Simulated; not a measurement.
Molecular dynamics, with input and output: CH₆NOSi (part 1 of 2)

- system: CH₆NOSi, multiplicity 2
- method: UKS r2SCAN/6-31G*

The geometry comes from this level: PBE0-D4/def2-TZVP. Figures and captions count atoms from 1; the log counts them from 0 in places.

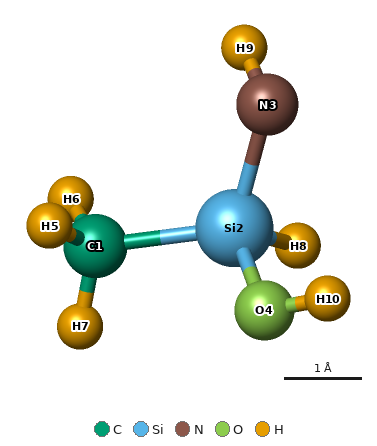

Figure 1. The input geometry (ball-and-stick view, seen at a tilt; atoms are numbered from 1 in the order of the input). Bond lengths as drawn: C–H 1.09 Å, C–Si 1.86 Å, H–N 1.02 Å, H–O 0.96 Å, H–Si 1.50 Å, N–Si 1.75 Å and O–Si 1.64 Å.

**Summary**

- outcome: finished
- mean temperature over the second half: 347 K
- trajectory: 20 steps, 10 fs
- ensemble: nvt_nose_hoover
- temperature in the input: 700 K
- time step: 0.5 fs
- potential energy (last step): −12545.1868 eV
- ⟨S²⟩ (last step): 0.755
- SCF solution under orbital rotations (last step): stable
- largest force (length of the vector) (last step): 2.170 eV/Å
- dipole moment (last step): 1.15 D
- hardware: 4 threads of Arm Neoverse V1, 23 GiB of memory available, shared host
- wall time: 54 s (CPU time 3.4 min)
- peak memory: 0.44 GiB

**Remarks**

So short a trajectory is not equilibrated. The temperature stays far from the 700 K of the thermostat over the second half: the run isn't equilibrated.

**Input**
```yaml
crystal:
  periodic: [false, false, false]
  atoms:
    - {symbol: C, position_ang: [0.075618, 1.321824, 0.308134]}
    - {symbol: Si, position_ang: [-0.277069, -0.455136, -0.101768]}
    - {symbol: N, position_ang: [0.904814, -1.199257, -1.150630]}
    - {symbol: O, position_ang: [-0.310081, -1.266333, 1.325077]}
    - {symbol: H, position_ang: [1.069039, 1.426169, 0.749756]}
    - {symbol: H, position_ang: [0.021547, 1.949769, -0.583939]}
    - {symbol: H, position_ang: [-0.657185, 1.688318, 1.031144]}
    - {symbol: H, position_ang: [-1.574178, -0.600255, -0.831843]}
    - {symbol: H, position_ang: [1.061018, -0.695841, -2.025882]}
    - {symbol: H, position_ang: [-0.230426, -2.220459, 1.282953]}
basis:
  gaussian: {orbitals: "6-31G*"}
magnetization: {spin_polarized: true, initial_magnetization: 1}
hamiltonian: {xc: {name: r2SCAN}}
md: {timestep: 0.5 fs, n_steps: 20, ensemble: nvt_nose_hoover, temperature: 700, initial_velocities: maxwell_boltzmann, seed: 463}
```

Launch command:
```bash
dft run in.yaml --threads 4 --pin off --events-out ev --progress --plain --max-ram 10444MiB
```

**What the program printed**
```
Functional definition: r2SCAN
  name "r2SCAN"
  cite "Furness, Kaplan, Ning, Perdew & Sun, J. Phys. Chem. Lett. 11, 8208 (2020) doi:10.1021/acs.jpclett.0c02405"
  cite "Furness, Kaplan, Ning, Perdew & Sun, J. Phys. Chem. Lett. 11, 9248 (2020) doi:10.1021/acs.jpclett.0c03077"
  parent r2scan
  parameter k0 = 0.174
  parameter k1 = 0.065
  parameter a1 = 4.9479
  exchange = r2scan_x(k0 = k0, k1 = k1, a1 = a1)
  correlation = r2scan_c
956 factors; their error is unknown
mean field evaluation 1: about -12534.6206 eV, gradient 5.2e1 eV
mean field evaluation 2: about -12519.1705 eV, gradient 7.8e1 eV
mean field evaluation 4: about -12545.5103 eV, gradient 4.7e0 eV
mean field evaluation 8: about -12545.6074 eV, gradient 1.6e-1 eV
mean field evaluation 16: about -12545.5432 eV, gradient 8.3e-4 eV
mean field -12545.54322781 eV, -461.0402099475 hartree, gradient 7.5e-5 eV, S^2 0.754769; 2 other end points of the search recorded, 0 dependent functions left out
the calculation of the forces begins
reference -12545.54323717 eV, -461.0402102913 hartree; 21, 20 occupied and 55, 56 virtual orbitals, 956 factors
md step     0: t =     0.00 fs  T =   700.0 K  F+E_penalty+E_count = -12545.54322781 eV  E_kin = 0.723856 eV  conserved = -12544.81937182 eV  (51 SCF iters)
these checks for a lower state are left out or cut short: starts, cluster_reference, orbital_swaps, neighbouring_geometries, increment
956 factors; their error is unknown
mean field evaluation 32: about -12545.5270 eV, gradient 1.8e-5 eV
mean field -12545.52702747 eV, -461.0396145957 hartree, gradient 1.8e-5 eV, S^2 0.754797; 0 other end points of the search recorded, 0 dependent functions left out
[... from here on the field's lines of each further geometry are left out, up to the last ...]
md step     1: t =     0.50 fs  T =   684.6 K  F+E_penalty+E_count = -12545.52702747 eV  E_kin = 0.707955 eV  conserved = -12544.81907255 eV  (39 SCF iters)
md step     2: t =     1.00 fs  T =   656.4 K  F+E_penalty+E_count = -12545.49741089 eV  E_kin = 0.678812 eV  conserved = -12544.81859964 eV  (41 SCF iters)
md step     3: t =     1.50 fs  T =   622.2 K  F+E_penalty+E_count = -12545.46155717 eV  E_kin = 0.643410 eV  conserved = -12544.81815123 eV  (41 SCF iters)
md step     4: t =     2.00 fs  T =   588.4 K  F+E_penalty+E_count = -12545.42632251 eV  E_kin = 0.608427 eV  conserved = -12544.81790541 eV  (40 SCF iters)
md step     5: t =     2.50 fs  T =   558.6 K  F+E_penalty+E_count = -12545.39556320 eV  E_kin = 0.577664 eV  conserved = -12544.81792045 eV  (39 SCF iters)
md step     6: t =     3.00 fs  T =   533.0 K  F+E_penalty+E_count = -12545.36923127 eV  E_kin = 0.551153 eV  conserved = -12544.81811470 eV  (39 SCF iters)
md step     7: t =     3.50 fs  T =   508.9 K  F+E_penalty+E_count = -12545.34453449 eV  E_kin = 0.526255 eV  conserved = -12544.81833796 eV  (40 SCF iters)
md step     8: t =     4.00 fs  T =   483.3 K  F+E_penalty+E_count = -12545.31816686 eV  E_kin = 0.499790 eV  conserved = -12544.81846287 eV  (40 SCF iters)
md step     9: t =     4.50 fs  T =   454.4 K  F+E_penalty+E_count = -12545.28824799 eV  E_kin = 0.469929 eV  conserved = -12544.81843781 eV  (40 SCF iters)
md step    10: t =     5.00 fs  T =   422.6 K  F+E_penalty+E_count = -12545.25515674 eV  E_kin = 0.437031 eV  conserved = -12544.81828395 eV  (40 SCF iters)
md step    11: t =     5.50 fs  T =   390.1 K  F+E_penalty+E_count = -12545.22125660 eV  E_kin = 0.403397 eV  conserved = -12544.81806253 eV  (41 SCF iters)
md step    12: t =     6.00 fs  T =   360.1 K  F+E_penalty+E_count = -12545.18997339 eV  E_kin = 0.372384 eV  conserved = -12544.81784278 eV  (41 SCF iters)
md step    13: t =     6.50 fs  T =   335.9 K  F+E_penalty+E_count = -12545.16471607 eV  E_kin = 0.347342 eV  conserved = -12544.81768241 eV  (41 SCF iters)
md step    14: t =     7.00 fs  T =   319.8 K  F+E_penalty+E_count = -12545.14796244 eV  E_kin = 0.330713 eV  conserved = -12544.81761827 eV  (41 SCF iters)
md step    15: t =     7.50 fs  T =   312.8 K  F+E_penalty+E_count = -12545.14067826 eV  E_kin = 0.323454 eV  conserved = -12544.81766079 eV  (42 SCF iters)
md step    16: t =     8.00 fs  T =   314.2 K  F+E_penalty+E_count = -12545.14216325 eV  E_kin = 0.324883 eV  conserved = -12544.81779164 eV  (42 SCF iters)
md step    17: t =     8.50 fs  T =   322.0 K  F+E_penalty+E_count = -12545.15034700 eV  E_kin = 0.332973 eV  conserved = -12544.81797137 eV  (42 SCF iters)
md step    18: t =     9.00 fs  T =   333.6 K  F+E_penalty+E_count = -12545.16240433 eV  E_kin = 0.344943 eV  conserved = -12544.81815741 eV  (43 SCF iters)
md step    19: t =     9.50 fs  T =   346.1 K  F+E_penalty+E_count = -12545.17540836 eV  E_kin = 0.357893 eV  conserved = -12544.81832187 eV  (42 SCF iters)
the calculation of the forces begins
reference -12545.18678446 eV, -461.0271108960 hartree; 21, 20 occupied and 55, 56 virtual orbitals, 956 factors
956 factors; their error is unknown
mean field evaluation 192: about -12545.1707 eV, gradient 1.7e0 eV
mean field -12545.18677506 eV, -461.0271105504 hartree, gradient 1.3e-5 eV, S^2 0.755469; 3 other end points of the search recorded, 0 dependent functions left out
the calculation of the forces begins
reference -12545.18678446 eV, -461.0271108960 hartree; 21, 20 occupied and 55, 56 virtual orbitals, 956 factors
md step    20: t =    10.00 fs  T =   357.1 K  F+E_penalty+E_count = -12545.18677506 eV  E_kin = 0.369257 eV  conserved = -12544.81844850 eV  (55 SCF iters)
```

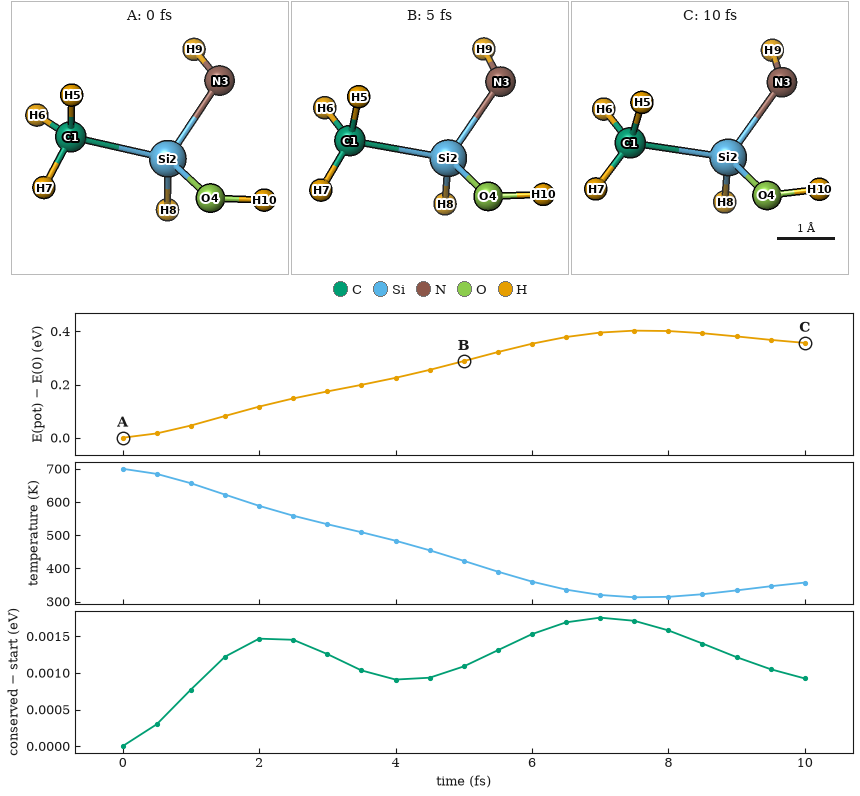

Figure 2. Frames of the molecular dynamics (ball-and-stick, seen at a tilt) above the curves, on which the letters mark them. The trajectory kept here has 21 frames over 10 fs. The temperature starts at 700 K, ranges from 313 to 700 K and averages 347 K over the second half. The potential energy ends 0.356 eV above its first value. The conserved quantity stays within 0.0018 eV. After an unweighted best fit of the last frame on the first, the root-mean-square displacement is 0.18 Å.

```
Total energy: -12545.18678446 eV, -461.0271108960 hartree
Atom 0 at     0.006626     1.318838     0.411110 Å, force     1.335526    -0.600743    -1.084342 eV/Å
Atom 1 at    -0.261802    -0.457458    -0.128155 Å, force    -1.077433     1.445269    -1.208236 eV/Å
Atom 2 at     0.879045    -1.246349    -1.149470 Å, force     0.255393    -0.456170     0.170155 eV/Å
Atom 3 at    -0.284248    -1.199573     1.294285 Å, force    -0.399698    -0.214690     1.472866 eV/Å
Atom 4 at     1.008902     1.226650     0.870014 Å, force    -0.253158     0.394383     0.222517 eV/Å
Atom 5 at     0.180477     1.846539    -0.538221 Å, force    -0.258408     0.570229     0.274710 eV/Å
Atom 6 at    -0.676675     1.831913     1.087242 Å, force    -0.176496    -0.162800    -0.112491 eV/Å
Atom 7 at    -1.512012    -0.531075    -1.027184 Å, force     0.335872    -0.244560     0.475530 eV/Å
Atom 8 at     1.051476    -1.024486    -2.123327 Å, force     0.033372     0.363462    -0.200208 eV/Å
Atom 9 at    -0.017578    -2.106814     1.334425 Å, force     0.205032    -1.094378    -0.010501 eV/Å
Dipole moment:     0.104751     0.042806    -0.210811 e Å
```

**Trajectory as extended XYZ (Å, eV, eV/Å), 21 frames, from step=0 to step=20**
```
10
Properties=species:S:1:pos:R:3:forces:R:3 step=0 time_fs=0.0 energy=-12545.54323 temperature=700.0
C     0.0756    1.3218    0.3081   -0.0333   0.0048  -0.0272
Si   -0.2771   -0.4551   -0.1018   -0.1179   0.0221  -0.2203
N     0.9048   -1.1993   -1.1506    0.1234  -0.2043  -0.0120
O    -0.3101   -1.2663    1.3251   -0.0363   0.2183   0.5345
H     1.0690    1.4262    0.7498    0.1124   0.0317   0.0594
H     0.0215    1.9498   -0.5839    0.0002   0.1186  -0.0922
H    -0.6572    1.6883    1.0311   -0.0695   0.0767   0.0994
H    -1.5742   -0.6003   -0.8318   -0.0791   0.0358  -0.0802
H     1.0610   -0.6958   -2.0259    0.0600   0.0980  -0.1899
H    -0.2304   -2.2205    1.2830    0.0401  -0.4016  -0.0715
10
Properties=species:S:1:pos:R:3:forces:R:3 step=1 time_fs=0.5 energy=-12545.52703 temperature=684.6
C     0.0714    1.3232    0.3139   -0.2519  -0.3081   0.2325
Si   -0.2762   -0.4561   -0.1026   -0.0527   0.2035  -0.2394
N     0.9030   -1.2012   -1.1500    0.1713  -0.1998  -0.0832
O    -0.3087   -1.2621    1.3217   -0.0816   0.4282   0.6574
H     1.0629    1.4117    0.7452    0.3254   0.0714   0.2288
H     0.0404    1.9291   -0.5806   -0.1076   0.4161  -0.3715
H    -0.6630    1.6933    1.0432    0.0880   0.0377  -0.1038
H    -1.5626   -0.5933   -0.8384   -0.2006  -0.0034  -0.1304
H     1.0614   -0.7136   -2.0352    0.0397   0.0790  -0.1183
H    -0.2193   -2.2097    1.2871    0.0699  -0.7245  -0.0721
10
Properties=species:S:1:pos:R:3:forces:R:3 step=2 time_fs=1.0 energy=-12545.49741 temperature=656.4
C     0.0671    1.3245    0.3196   -0.4427  -0.5788   0.4612
Si   -0.2753   -0.4570   -0.1034    0.0055   0.3811  -0.2644
N     0.9011   -1.2033   -1.1493    0.2232  -0.1851  -0.1794
O    -0.3073   -1.2578    1.3184   -0.1233   0.5376   0.7776
H     1.0576    1.3974    0.7413    0.5086   0.1021   0.3841
H     0.0590    1.9095   -0.5782   -0.2012   0.6776  -0.6172
H    -0.6686    1.6984    1.0549    0.2338   0.0032  -0.2951
H    -1.5514   -0.5863   -0.8452   -0.3148  -0.0411  -0.1783
H     1.0620   -0.7312   -2.0447    0.0148   0.0500  -0.0212
H    -0.2080   -2.2007    1.2912    0.0959  -0.9464  -0.0674
10
Properties=species:S:1:pos:R:3:forces:R:3 step=3 time_fs=1.5 energy=-12545.46156 temperature=622.2
C     0.0627    1.3257    0.3255   -0.5709  -0.7869   0.6172
Si   -0.2745   -0.4578   -0.1042    0.0517   0.5520  -0.2990
N     0.8993   -1.2053   -1.1487    0.2763  -0.1662  -0.2902
O    -0.3059   -1.2534    1.3152   -0.1535   0.5068   0.8972
H     1.0535    1.3833    0.7382    0.6384   0.1242   0.5140
H     0.0771    1.8915   -0.5773   -0.2805   0.8779  -0.7884
H    -0.6736    1.7035    1.0660    0.3563  -0.0223  -0.4616
H    -1.5410   -0.5795   -0.8525   -0.4159  -0.0765  -0.2206
H     1.0625   -0.7487   -2.0543   -0.0124   0.0175   0.0911
H    -0.1965   -2.1939    1.2950    0.1103  -1.0266  -0.0597
10
Properties=species:S:1:pos:R:3:forces:R:3 step=4 time_fs=2.0 energy=-12545.42632 temperature=588.4
C     0.0581    1.3268    0.3314   -0.6066  -0.9204   0.6664
Si   -0.2736   -0.4587   -0.1051    0.0817   0.7141  -0.3463
N     0.8976   -1.2074   -1.1481    0.3277  -0.1487  -0.4040
O    -0.3046   -1.2490    1.3121   -0.1658   0.3226   1.0186
H     1.0509    1.3696    0.7364    0.6964   0.1397   0.6093
H     0.0946    1.8756   -0.5783   -0.3491   0.9999  -0.8511
H    -0.6777    1.7086    1.0759    0.4470  -0.0354  -0.5934
H    -1.5317   -0.5728   -0.8603   -0.4983  -0.1090  -0.2539
H     1.0631   -0.7661   -2.0637   -0.0396  -0.0122   0.2067
H    -0.1847   -2.1896    1.2988    0.1066  -0.9506  -0.0523
10
Properties=species:S:1:pos:R:3:forces:R:3 step=5 time_fs=2.5 energy=-12545.39556 temperature=558.6
C     0.0535    1.3276    0.3376   -0.5297  -0.9805   0.5912
Si   -0.2727   -0.4594   -0.1060    0.0917   0.8656  -0.4082
N     0.8959   -1.2095   -1.1477    0.3742  -0.1373  -0.5088
O    -0.3032   -1.2445    1.3092   -0.1573   0.0030   1.1434
H     1.0500    1.3562    0.7361    0.6727   0.1517   0.6650
H     0.1112    1.8621   -0.5813   -0.4125   1.0395  -0.7889
H    -0.6808    1.7135    1.0845    0.5006  -0.0342  -0.6839
H    -1.5235   -0.5664   -0.8688   -0.5573  -0.1381  -0.2752
H     1.0635   -0.7836   -2.0726   -0.0643  -0.0342   0.3139
H    -0.1727   -2.1876    1.3023    0.0819  -0.7354  -0.0486
```
